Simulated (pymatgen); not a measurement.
# X-ray and neutron powder patterns of Na₂Al₂B₂O₇

Na₂Al₂B₂O₇ (space group P3̄1c, No. 163); a = 4.811 Å and c = 15.278 Å. Both patterns were computed from this one structure by kinematic theory, for Mo Kα radiation (0.7107 Å) and neutrons of 1.594 Å (nuclear scattering alone). The axis d doesn’t depend on the wavelength, so lines of the same planes stand at the same place.

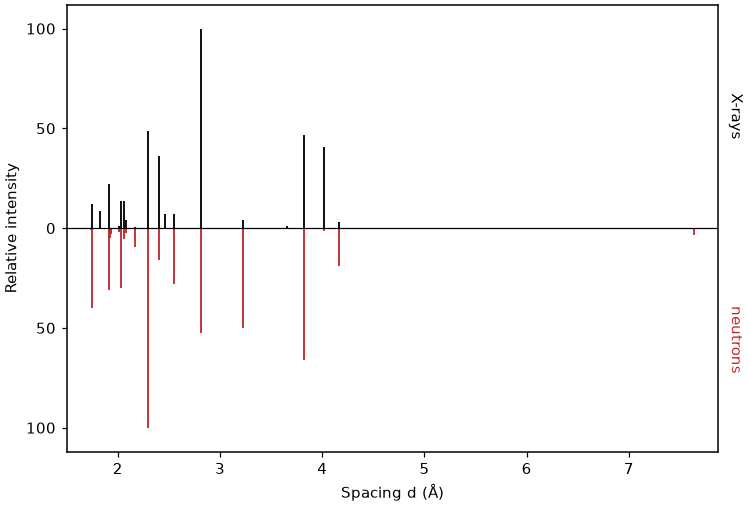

In the range that both cover, (104) (d = 2.816 Å) is the strongest line with X-rays and (112) (d = 2.295 Å) with neutrons. (112) goes from 48 % with X-rays to 100 % with neutrons. (104) goes from 100 % with X-rays to 53 % with neutrons. X-rays scatter from electrons, so Al with 13 of them outweighs B with 5, and the atoms' scattering falls off towards small d. Neutrons scatter from nuclei, without such a fall-off, and with scattering lengths that have nothing to do with the number of electrons: 3.4 fm for Al, 3.6 fm for Na, 5.8 fm for O and 5.3 fm for B. Both patterns are scaled to their strongest line in the range shown; lines under about 0.5 % are missing.

Measured cost of the runs behind these results (pymatgen, Na2Al2B2O7), all on 1 thread of Arm Neoverse V2, shared host:

| run | wall time |
| --- | --- |
| X-ray powder pattern | 1.2 s |
| neutron powder pattern | 1.2 s |
